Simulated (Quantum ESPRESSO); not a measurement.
# Se: zone-centre modes as displacements

Selenium (Se, space group P3₁21, No. 152), a = 3.942 Å and c = 5.118 Å. The arrows show how the atoms move in one of the vibrations at the zone centre; half a period later all arrows turn round. Modes computed with LDA in Quantum ESPRESSO, at the computed lattice constants.

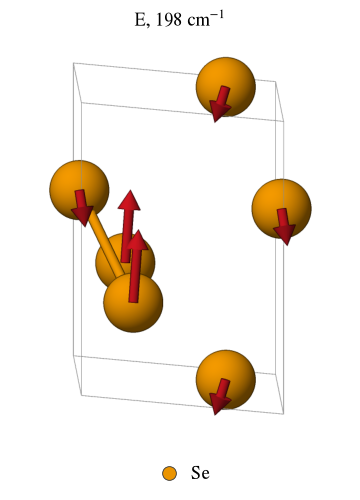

The E mode at 198 cm⁻¹ is twofold, so the motion can also point elsewhere.

Measured cost of this study's runs, whether or not they are used above (LDA, Se, 3 atoms, k-mesh 6×6×6, cutoff 40 Ry), on shared hosts:

| program | run | hardware | wall time |
| --- | --- | --- | --- |
| Quantum ESPRESSO's pw.x | SCF | 4 MPI ranks of Arm Neoverse V2 | 5.4 s |
| Quantum ESPRESSO's ph.x | phonons by linear response | 4 MPI ranks of Arm Neoverse V2 | 3 min |
| Quantum ESPRESSO's dynmat.x | zone-centre modes, IR and Raman | 1 thread of Arm Neoverse V2 | 0.47 s |

Each time is that of one step. Some steps read the files of earlier runs, which need not all be listed here.

[This study's Quantum ESPRESSO runs used version 7.5.]
